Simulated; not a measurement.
# LiC− (triplet): wave-function methods side by side at distance C1–Li2 = 3.153 Å, 6-31++G**, part 2 of 2

Gaussian basis; 6-31++G**, core rule «outside noble gas», up to 2 orbitals frozen. The steps go on from the part before.

## (7) CCSDT(Q) on ROHF

Input file in.yaml:

```yaml
crystal:
  periodic: [false, false, false]
  atoms:
    - {symbol: C, position_ang: [0.000000, 0.000000, 0.000000]}
    - {symbol: Li, position_ang: [0.000000, 0.000000, 3.153000]}
basis:
  gaussian: {orbitals: "6-31++G**"}
total_charge: -1
magnetization: {spin_polarized: false, initial_magnetization: 2}
correlation: {method: ccsdt_q, electrons: outside_noble_gas}
```

Run with:

```sh
dft run in.yaml --threads 1 --pin off --events-out ev --progress --plain --max-ram 2393MiB
```

The log of the run, shortened:

```text
Functional definition: HF
  name "HF"
  cite "Fock, Z. Phys. 61, 126 (1930) doi:10.1007/BF01340294"
  parent pbe
[...]
601 factors; integrals over basis functions are off by at most 1.2e-7 eV
[...]
mean field -1227.52188812 eV, -45.1105973441 hartree, gradient 2.5e-6 eV, S^2 2.000000; 21 other end points of the search recorded, 0 dependent functions left out
[...]
determinant -1227.52188812 eV, -45.1105973441 hartree, with singles and doubles -1231.10259264 eV, -45.2421858081 hartree
determinant -1227.15936032 eV, -45.0972746934 hartree, with singles and doubles -1230.20672750 eV, -45.2092633716 hartree
determinant -1226.98630455 eV, -45.0909150111 hartree, with singles and doubles -1230.17392582 eV, -45.2080579322 hartree
determinant -1226.58249468 eV, -45.0760752720 hartree, with singles and doubles -1229.66843526 eV, -45.1894814966 hartree
[...]
determinant -1226.29357540 eV, -45.0654576843 hartree, with singles and doubles -1230.99544379 eV, -45.2382481604 hartree
determinant -1226.29357540 eV, -45.0654576843 hartree, with singles and doubles -1231.44093913 eV, -45.2546198124 hartree
determinant -1227.52188812 eV, -45.1105973441 hartree, with singles and doubles -1231.44681928 eV, -45.2548359038 hartree
unrestricted determinant -1229.04784911 eV, -45.1666753764 hartree, S^2 2.9821
2 core orbitals not correlated: weight in the atoms' cores, before any rotation towards them, 1.000 or more for the frozen orbitals, at most 0.000 for the correlated occupied ones
reference -1227.52188812 eV, -45.1105973441 hartree; 4, 2 occupied and 32, 34 virtual orbitals, 601 factors
second order -2.30815994 eV of doubles, -0.09231570 eV of singles
cycle   1  -2.85488168 eV  change   -4.5e-1 eV  update   2.0e-1
[...]
cycle   5  -4.07476793 eV  change    5.7e-8 eV  update   1.4e-7
perturbative correction -0.02143044 eV, -0.0007875543 hartree
Total energy: -1231.61808649 eV, -45.2611298578 hartree
```

Run time: 27 s. Hardware: 1 thread of Arm Neoverse V1, shared host.

From the report: correlation -4.0962 eV; T1 0.279; largest double amplitude 0.32.

## (8) CCSDT(Q) on UHF

Changes to in.yaml since step 7:

```diff
@@ -8,3 +8,3 @@
 total_charge: -1
-magnetization: {spin_polarized: false, initial_magnetization: 2}
+magnetization: {spin_polarized: true, initial_magnetization: 2}
 correlation: {method: ccsdt_q, electrons: outside_noble_gas}
```

Same command.

The log of the run, shortened:

```text
Functional definition: HF
  name "HF"
  cite "Fock, Z. Phys. 61, 126 (1930) doi:10.1007/BF01340294"
  parent pbe
[...]
601 factors; integrals over basis functions are off by at most 1.2e-7 eV
[...]
mean field -1229.04784911 eV, -45.1666753764 hartree, gradient 1.4e-6 eV, S^2 2.982115; 16 other end points of the search recorded, 0 dependent functions left out
determinant -1229.04784911 eV, -45.1666753764 hartree, with singles and doubles -1231.46170848 eV, -45.2553830718 hartree
determinant -1228.10747816 eV, -45.1321173813 hartree, with singles and doubles -1230.75039588 eV, -45.2292428160 hartree
determinant -1227.94478871 eV, -45.1261386543 hartree, with singles and doubles -1230.56504003 eV, -45.2224311142 hartree
determinant -1227.59352164 eV, -45.1132298277 hartree, with singles and doubles -1230.08212773 eV, -45.2046844146 hartree
[...]
determinant -1227.53687450 eV, -45.1111480834 hartree, with singles and doubles -1230.01721915 eV, -45.2022990683 hartree
determinant -1227.48791192 eV, -45.1093487421 hartree, with singles and doubles -1230.25115075 eV, -45.2108958957 hartree
determinant -1227.28193745 eV, -45.1017793197 hartree, with singles and doubles -1230.15643953 eV, -45.2074153226 hartree
determinant -1227.62661595 eV, -45.1144460209 hartree, with singles and doubles -1230.88771993 eV, -45.2342893817 hartree
2 core orbitals not correlated: weight in the atoms' cores, before any rotation towards them, 1.000 or more for the frozen orbitals, at most 0.000 for the correlated occupied ones
reference -1229.04784911 eV, -45.1666753764 hartree; 4, 2 occupied and 32, 34 virtual orbitals, 601 factors
second order -1.99567446 eV of doubles, -0.00000000 eV of singles
cycle   1  -2.30166816 eV  change   -3.1e-1 eV  update   5.8e-2
[...]
cycle  78  -2.55929897 eV  change   -1.2e-7 eV  update   5.7e-7
perturbative correction -0.00969906 eV, -0.0003564339 hartree
Total energy: -1231.61684715 eV, -45.2610843128 hartree
```

Run time: 18 s. Hardware: 1 thread of Arm Neoverse V1, shared host.

From the report: ⟨S²⟩ of the determinant 2.982 (pure triplet: 2.00); correlation -2.5690 eV; T1 0.046; largest double amplitude 0.10. The determinant of CCSDT(Q) (⟨S²⟩ 2.98) is far from a pure spin state, so its energy mixes those of several spin states; high orders of coupled cluster remove much of that, low ones don't.

## (9) CASSCF and MRCISD+Q, 4 electrons in 4 orbitals

Input file in.yaml:

```yaml
crystal:
  periodic: [false, false, false]
  atoms:
    - {symbol: C, position_ang: [0.000000, 0.000000, 0.000000]}
    - {symbol: Li, position_ang: [0.000000, 0.000000, 3.153000]}
basis:
  gaussian: {orbitals: "6-31++G**"}
total_charge: -1
magnetization: {spin_polarized: false, initial_magnetization: 2}
correlation: {method: fic_mrcisd_q, electrons: outside_noble_gas, active_space: {window: {electrons: 4, orbitals: 4}}}
```

Same command.

The log of the run, shortened:

```text
Functional definition: HF
  name "HF"
  cite "Fock, Z. Phys. 61, 126 (1930) doi:10.1007/BF01340294"
  parent pbe
[...]
350 factors; integrals over basis functions are off by at most 5.8e-4 eV
[...]
mean field -1227.52188884 eV, -45.1105973706 hartree, gradient 2.5e-6 eV, S^2 2.000000; 13 other end points of the search recorded, 0 dependent functions left out
reference -1227.52188884 eV, -45.1105973706 hartree; 6, 4 occupied and 32, 34 virtual orbitals, 350 factors
state -1229.02161788 eV, -45.1657113964 hartree
contracted CI cycle   1: correlation 0.00000000 eV, 0.0000000000 hartree, residual 1.25e1 eV
contracted CI cycle   2: correlation -2.34448759 eV, -0.0861583300 hartree, residual 1.67e0 eV
contracted CI cycle   3: correlation -2.41894744 eV, -0.0888946789 hartree, residual 5.81e-1 eV
contracted CI cycle   4: correlation -2.42833380 eV, -0.0892396212 hartree, residual 2.28e-1 eV
contracted CI cycle   5: correlation -2.42973778 eV, -0.0892912163 hartree, residual 9.18e-2 eV
contracted CI cycle   6: correlation -2.42996092 eV, -0.0892994166 hartree, residual 3.27e-2 eV
contracted CI cycle   7: correlation -2.42999941 eV, -0.0893008312 hartree, residual 1.82e-2 eV
contracted CI cycle   8: correlation -2.43000827 eV, -0.0893011568 hartree, residual 6.74e-3 eV
contracted CI cycle   9: correlation -2.43000963 eV, -0.0893012068 hartree, residual 2.65e-3 eV
contracted CI cycle  10: correlation -2.43000982 eV, -0.0893012139 hartree, residual 1.01e-3 eV
state -1229.02161788 eV, -45.1657113964 hartree; corrected -1231.59148281 eV, -45.2601521904 hartree
Total energy: -1231.59148281 eV, -45.2601521904 hartree
```

Wall time 1.3 s (1 thread of Arm Neoverse V1, shared host).

From the report: 10 determinants; active occupations 1.22, 1.00, 1.00, 0.78.

## (10) CASSCF and NEVPT2, 4 electrons in 4 orbitals

Changes to in.yaml since step 9:

```diff
@@ -9,2 +9,2 @@
 magnetization: {spin_polarized: false, initial_magnetization: 2}
-correlation: {method: fic_mrcisd_q, electrons: outside_noble_gas, active_space: {window: {electrons: 4, orbitals: 4}}}
+correlation: {method: sc_nevpt2, electrons: outside_noble_gas, active_space: {window: {electrons: 4, orbitals: 4}}}
```

Same command.

The log of the run, shortened:

```text
Functional definition: HF
  name "HF"
  cite "Fock, Z. Phys. 61, 126 (1930) doi:10.1007/BF01340294"
  parent pbe
[...]
350 factors; integrals over basis functions are off by at most 5.8e-4 eV
[...]
mean field -1227.52188884 eV, -45.1105973706 hartree, gradient 2.5e-6 eV, S^2 2.000000; 13 other end points of the search recorded, 0 dependent functions left out
reference -1227.52188884 eV, -45.1105973706 hartree; 6, 4 occupied and 32, 34 virtual orbitals, 350 factors
state -1229.02161788 eV, -45.1657113964 hartree
state -1229.02161788 eV, -45.1657113964 hartree; corrected -1230.98527129 eV, -45.2378743283 hartree
Total energy: -1230.98527129 eV, -45.2378743283 hartree
```

It took 0.99 s on 1 thread of Arm Neoverse V1, shared host.

From the report: 10 determinants; active occupations 1.22, 1.00, 1.00, 0.78.

## (11) Full CI

Changes to in.yaml since step 10:

```diff
@@ -9,2 +9,2 @@
 magnetization: {spin_polarized: false, initial_magnetization: 2}
-correlation: {method: sc_nevpt2, electrons: outside_noble_gas, active_space: {window: {electrons: 4, orbitals: 4}}}
+correlation: {method: fci, electrons: outside_noble_gas}
```

The command is unchanged.

The log of the run, shortened:

```text
Functional definition: HF
  name "HF"
  cite "Fock, Z. Phys. 61, 126 (1930) doi:10.1007/BF01340294"
  parent pbe
[...]
601 factors; integrals over basis functions are off by at most 1.2e-7 eV
[...]
mean field -1227.52188812 eV, -45.1105973441 hartree, gradient 2.5e-6 eV, S^2 2.000000; 13 other end points of the search recorded, 0 dependent functions left out
[...]
determinant -1227.52188812 eV, -45.1105973441 hartree, with singles and doubles -1231.15047830 eV, -45.2439455739 hartree
determinant -1227.15936032 eV, -45.0972746934 hartree, with singles and doubles -1230.21462506 eV, -45.2095536016 hartree
determinant -1226.35114579 eV, -45.0675733571 hartree, with singles and doubles -1229.47897156 eV, -45.1825188342 hartree
unrestricted determinant -1229.04784911 eV, -45.1666753764 hartree, S^2 2.9821
2 core orbitals not correlated: weight in the atoms' cores, before any rotation towards them, 1.000 or more for the frozen orbitals, at most 0.000 for the correlated occupied ones
reference -1227.52188812 eV, -45.1105973441 hartree; 4, 2 occupied and 32, 34 virtual orbitals, 601 factors
state -1231.61832716 eV, -45.2611387024 hartree
Total energy: -1231.61832716 eV, -45.2611387024 hartree
```

It took 6.5 min on 1 thread of Arm Neoverse V1, shared host; peak memory 1.3 GiB.

From the report: 12,665,800 determinants, symmetry A2.

## (12) How many determinants matter

Natural occupations of the FCI state about the gap (report; correlated orbitals 1 to 10): 1.947, 1.309, 0.981, 0.981, 0.658, 0.027, 0.022, 0.022, 0.016, 0.006. The count of effectively unpaired electrons, Σ n²(2 − n)², is 3.61; a single determinant of this spin has 2.

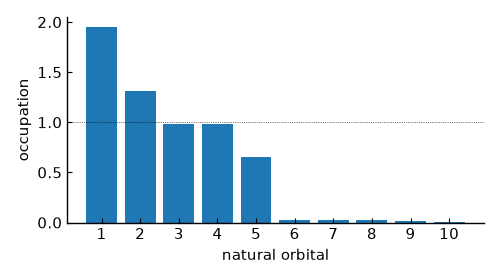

Natural occupations of the FCI state.

## (13) The ladder

The yardstick is full CI for this spin, exact in this basis with these frozen cores. Rows without a time are mean-field rows or come out of runs for another level: lower rungs of the coupled-cluster runs, CASSCF and MRCISD of the multireference runs, or the Hartree-Fock search.

Differences are taken before rounding.

| method | energy from the lowest ROHF (meV) | from FCI (meV) | time |
| --- | --- | --- | --- |
| ROHF | 0.0 | +4096.4 |  |
| UHF | -1526.0 | +2570.5 |  |
| RMP2 | -2400.4 | +1696.0 |  |
| UMP2 | -3521.6 | +574.8 |  |
| CISD | -3276.1 | +820.3 | 1.4 s |
| RCCSD | -3924.9 | +171.5 |  |
| UCCSD | -3973.2 | +123.3 |  |
| RCCSD(T) | -4022.0 | +74.5 | 4.8 s |
| UCCSD(T) | -4051.9 | +44.6 | 3.8 s |
| BCCD(T) | -4048.1 | +48.3 | 4.8 s |
| RCCSDT | -4074.8 | +21.7 |  |
| UCCSDT | -4085.3 | +11.2 |  |
| RCCSDT(Q) | -4096.2 | +0.2 | 27 s |
| UCCSDT(Q) | -4095.0 | +1.5 | 18 s |
| CASSCF pair | -1499.7 | +2596.7 |  |
| NEVPT2 pair | -3463.4 | +633.1 | 0.99 s |
| MRCISD pair | -3929.7 | +166.7 |  |
| MRCISD+Q pair | -4069.6 | +26.8 | 1.3 s |
| FCI | -4096.4 | 0 | 6.5 min |

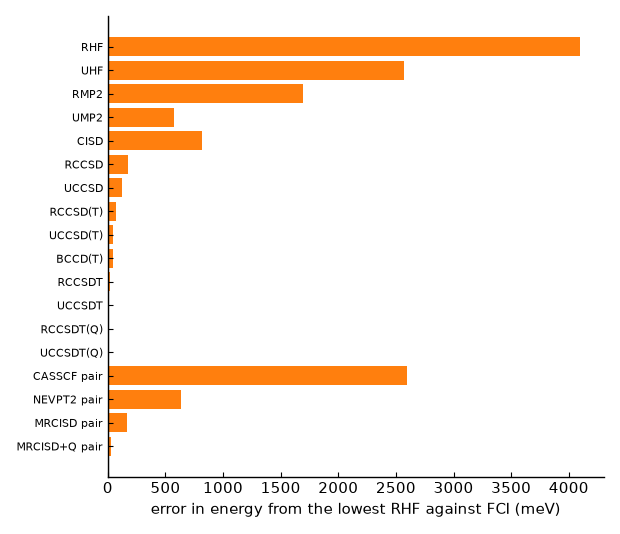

Deviations from FCI, method by method.

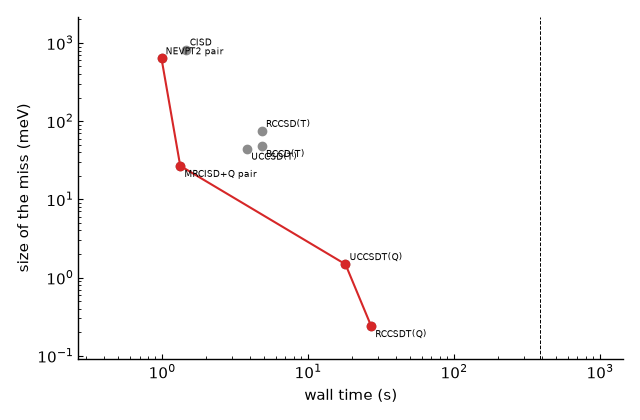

Accuracy for the time spent; red marks the levels that beat every quicker one drawn (of those quicker than the yardstick), and the dashed line is the time of FCI. Times are from a shared host.

## (14) What came out

This closing draws on all 2 parts.

| quantity | value |
| --- | --- |
| FCI from the ROHF energy | -4.0964 eV |
| RMP2 from FCI | +1696.0 meV |
| UMP2 from FCI | +574.8 meV |
| RCCSD from FCI | +171.5 meV |
| RCCSD(T) from FCI | +74.5 meV |
| UCCSD(T) from FCI | +44.6 meV |
| RCCSDT(Q) from FCI | +0.2 meV |
| UCCSDT(Q) from FCI | +1.5 meV |
| NEVPT2 pair from FCI | +633.1 meV |
| MRCISD+Q pair from FCI | +26.8 meV |
| levels within 1 kcal/mol (43 meV) | RCCSDT, UCCSDT, RCCSDT(Q), UCCSDT(Q), MRCISD+Q pair |
| T1 diagnostic | 0.351 |
| effectively unpaired electrons | 3.61 |

**Reading.** RCCSD(T) misses by +74.5 meV, 1.8 % of the correlation energy. CCSD(T) misses by +74.5 meV on the restricted determinant and by +44.6 meV on the unrestricted one; the two need not hold the same state or core. With 3.6 effectively unpaired electrons against 2 the state is strongly multireference. Coupled cluster on one determinant still stays close here. Of the multireference levels listed MRCISD+Q pair comes nearest in total energy (+26.8 meV), which doesn't show that its space is the better one. These misses are within one basis, not against nature; the frozen cores of restricted and unrestricted runs differ, which can shift their rows.

Levels on UHF freeze UHF's core orbitals, full CI those of ROHF, so the U rows can settle a little off it for that reason alone.

With open shells the CI space here admits some higher excitations, so it is larger than plain CISD.

For cost: RCCSDT(Q) gets within 0.2 meV in 27 s, where FCI took 6.5 min; the quickest level in the cost chart, NEVPT2 pair, takes 0.99 s and misses by 633.1 meV.
